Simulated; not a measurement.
Input file:

```
crystal:
  lattice:
    - [3.263, -0.016315, -0.016315]
    - [-0.016315, 3.263, -0.016315]
    - [-0.016315, -0.016315, 3.263]
  atoms:
    - { symbol: Zr, position: [0.5, 0.5, 0.5] }
    - { symbol: Os, position: [0.0, 0.0, 0.0] }
kpoints:
  mp_grid: { grid: [13, 13, 13] }
scf:
  occupations: { method: fermi_dirac, width: 0.03 }
hamiltonian:
  xc: lda
  pseudopotentials: { kind: paw }
output:
  forces: true
  stress: true
  eigenvalues: true
  efg: { contact_densities: true }
  write_density: true
  write_potential: true
  elf: true
  volumetric_format: npy
```

Launched as:

```sh
dft run input.yaml --threads 1 --pin off --max-ram 3072MiB --backend cpu --events-out ev --progress --plain --runs-dir out
```

Below, planes, directions and counts refer to the conventional cell (a = 4.64 Å, b = 4.64 Å, c = 5.60 Å, α = 90.00°, β = 90.00°, γ = 120.00°).

Space group R-3m; changed on purpose from its base cell (equal xy, yz and zx shear strains of -1 %, PAW files); computed pressure about −7 GPa in this cell; computed without spin polarisation.

Method: DFT, LDA, PAW with the program's default frozen-core files, scalar-relativistic.

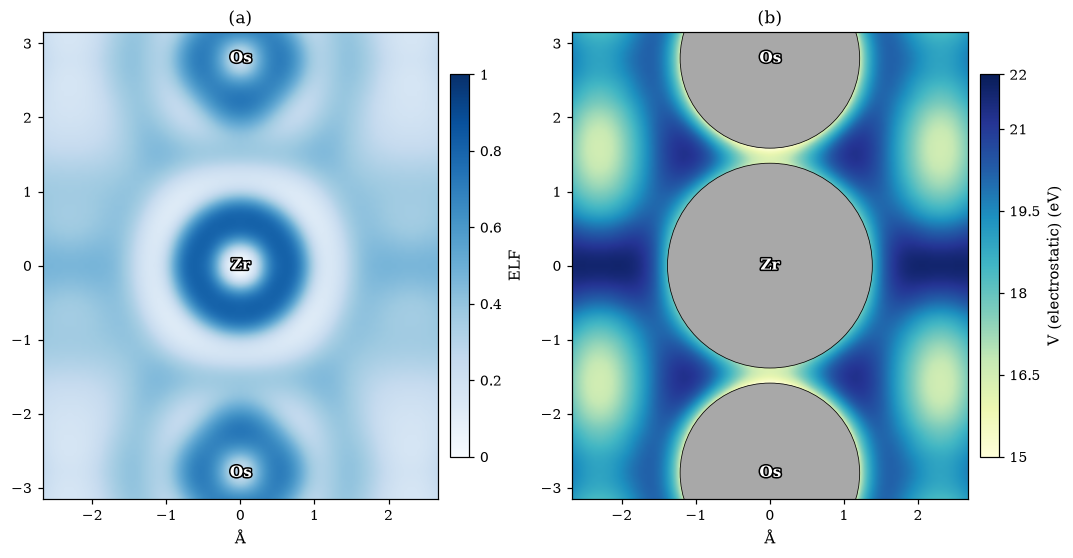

ZrOs. (a) electron localisation function; (b) electrostatic potential energy of an electron on the (010) plane of the conventional cell. Grey discs cover the atomic cores in the potential map.

In a PAW calculation such maps are meaningful between the atoms, not at the nuclei.

**Read the bonding off the picture.**

- Atoms in the plane: Zr and Os.
- Zr–Os (2.80 Å): the ELF is about 0.30 at the midpoint (no shared electron pair shows on this line).
- The features right at Zr and Os lie inside the PAW spheres, where the map follows smoothed inner orbitals and isn't to be read closely.
- Outside the cores the potential energy rises away from the atoms and is highest about 1.6 Å from the nearest atoms; its zero is arbitrary.

**Metal or insulator at this level of theory?**

It is metallic or semimetallic at this level of theory: no gap opens.

Time and hardware: the run behind this (2 atoms in its input) took 11 s of wall time on one thread of Arm Neoverse V1, with a peak memory of 0.47 GiB. The host was shared, so the time is rough. The program was a development build.
